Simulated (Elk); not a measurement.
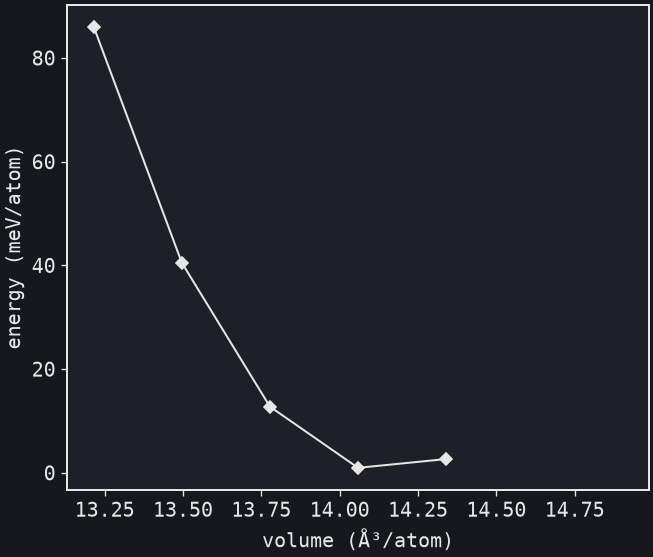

The picture above shows the energy against volume for Ir, space group Fm-3m (No. 225).

Cell as given: a = 2.709 Å, b = 2.709 Å, c = 2.709 Å, α = 60.00°, β = 60.00°, γ = 60.00°; 1 atom.

How it was computed, with Elk 11.2.3 (patched build): all-electron LAPW DFT, no spin polarisation; energies at scaled volumes of the given cell, shape and fractions fixed, counted from the fit's minimum, third-order Birch-Murnaghan fit. Level: r2SCAN.

- k mesh: 12×12×12
- occupations: Fermi–Dirac
- smearing width: 0.05 eV
- potentials: APW+lo converged
- program settings: rgkmax 10

The points at volume 14.62 Å³/atom and 14.90 Å³/atom are left out of the plot. What values does the calculation give there?

| volume (Å³/atom) | energy (meV/atom) |
| --- | --- |
| 14.62 | 17.08 |
| 14.90 | 42.22 |

Limits of the calculation: meta-GGA through an approximate local potential.

The r2SCAN equation of state behind this took 10 min on 4 threads of Arm Neoverse V2. The command was `OMP_NUM_THREADS=4 elk`. The host was shared with other jobs.
